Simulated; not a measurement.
# Charge states of Au_Mg in MgO

Au on a Mg site (Au_Mg) in MgO (Fm3̄m), in a supercell of 54 atoms, by r²SCAN. Formation energies are given with chemical potentials of the pure elements. For Mg that is the Mg-rich limit. Other conditions shift all charge states alike, by an amount that depends on the compounds of Au too. Each straight piece belongs to one charge state, whose charge is the slope; dots mark the transition levels.

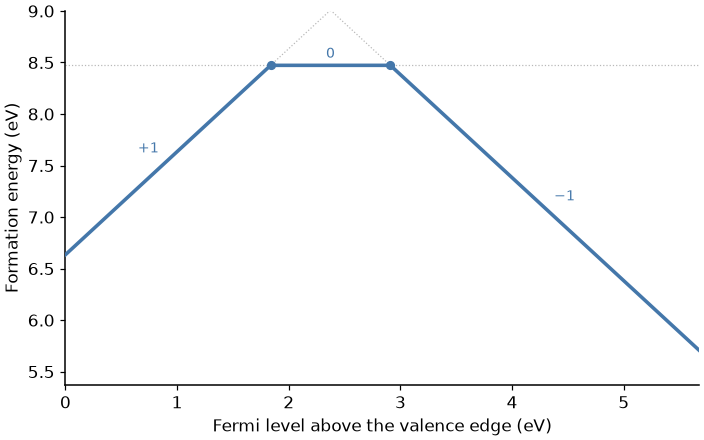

From the valence edge to the conduction edge the lowest charge state goes +1 → 0 → −1. The transition levels are ε(+1/0) = 1.84 eV and ε(0/−1) = 2.91 eV above the valence edge.

| charge state | formation energy at the valence edge (eV) | at the conduction edge (eV) |
| --- | --- | --- |
| +1 | 6.63 | 12.31 |
| 0 | 8.47 | 8.47 |
| −1 | 11.38 | 5.70 |

Charge states from +1 to −1 were run. The corrections for finite cell size reach 0.75 eV. The gap is 5.68 eV in r²SCAN, as a rule still less than the measured one. Au is taken from the pure element. If one of its compounds is more stable under these conditions, the defect costs more, by the same amount in every charge state.

Unless a measurement is named, the values are calculated.

Measured cost of this study's runs, whether or not they are used above, all on 4 threads of Arm Neoverse V1, shared host:

| run | level | formula | atoms | charge | k-mesh | cutoff | runs | wall time |
| --- | --- | --- | --- | --- | --- | --- | --- | --- |
| relaxation of atoms | r2SCAN | Mg26AuO27 | 54 | -1 | 1×1×1 | 500 eV | 1 | 78 s |
| relaxation of atoms | r2SCAN, spin-polarised | Mg26AuO27 | 54 | 0 | 1×1×1 | 500 eV | 1 | 4.6 min |
| relaxation of atoms | r2SCAN | Mg26AuO27 | 54 | +1 | 1×1×1 | 500 eV | 1 | 3.7 min |
| relaxation of atoms | r2SCAN, spin-polarised | Mg26AuO27 | 54 | +1 | 1×1×1 | 500 eV | 1 | 2 min |
| SCF and bands | r2SCAN | MgO | 2 | 0 | 3×3×3 | 500 eV | 1 | 0.92 s |
| SCF, from a saved state | r2SCAN | Mg26AuO27 | 54 | -1 | 2×2×2 | 500 eV | 1 | 64 s |
| SCF, from a saved state | r2SCAN, spin-polarised | Mg26AuO27 | 54 | 0 | 2×2×2 | 500 eV | 3 | 2.9 to 27 min each |
| SCF and fields at the nuclei, from a saved state | r2SCAN, spin-polarised | Mg26AuO27 | 54 | 0 | 2×2×2 | 500 eV | 1 | 2.4 min |
| SCF, from a saved state | r2SCAN | Mg26AuO27 | 54 | +1 | 2×2×2 | 500 eV | 1 | 67 s |
| SCF and fields at the nuclei, from a saved state | r2SCAN, spin-polarised | Mg26AuO27 | 54 | +1 | 2×2×2 | 500 eV | 1 | 2.4 min |
| SCF and bands | r2SCAN | MgO | 2 | 0 | 6×6×6 | 500 eV | 1 | 1.1 s |
| place-levels (post-processing) | r2SCAN | Mg26AuO27 | 54 | 0 | – | – | 1 | 0.51 s |

Each time is that of one step. Some steps read the files of earlier runs, which need not all be listed here.
